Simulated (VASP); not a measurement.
# WSe₂: zone-centre modes as displacements

WSe₂, hexagonal, space group P6₃/mmc (No. 194); a = 3.249 Å and c = 12.822 Å. The arrows show how the atoms move in three of the vibrations at the zone centre; half a period later all arrows turn round. Modes computed with LDA in VASP (12 × 12 × 4 k-points), at the computed lattice constants.

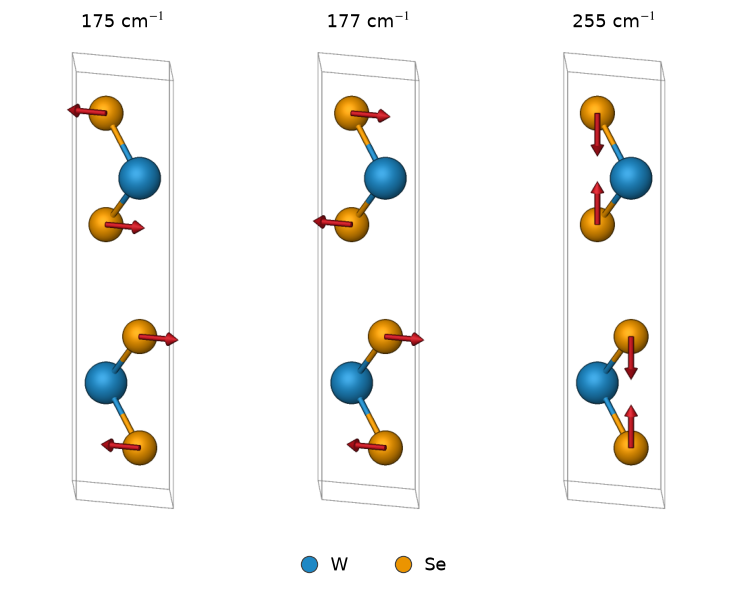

- The mode at 175 cm⁻¹ is twofold, so the motion can also point elsewhere; in it only Se atoms move. It absorbs no infrared light.
- The mode at 177 cm⁻¹ is twofold, so the motion can also point elsewhere; in it only Se atoms move. It absorbs no infrared light.
- The mode at 255 cm⁻¹: only Se atoms move. It absorbs no infrared light.

Run time: 5.3 min on 8 MPI ranks of AMD EPYC 9R45 (Zen 5), shared host (VASP, DFPT phonons and dielectric response, LDA, WSe2, 6 atoms, k-mesh 12×12×4, cutoff 500 eV).
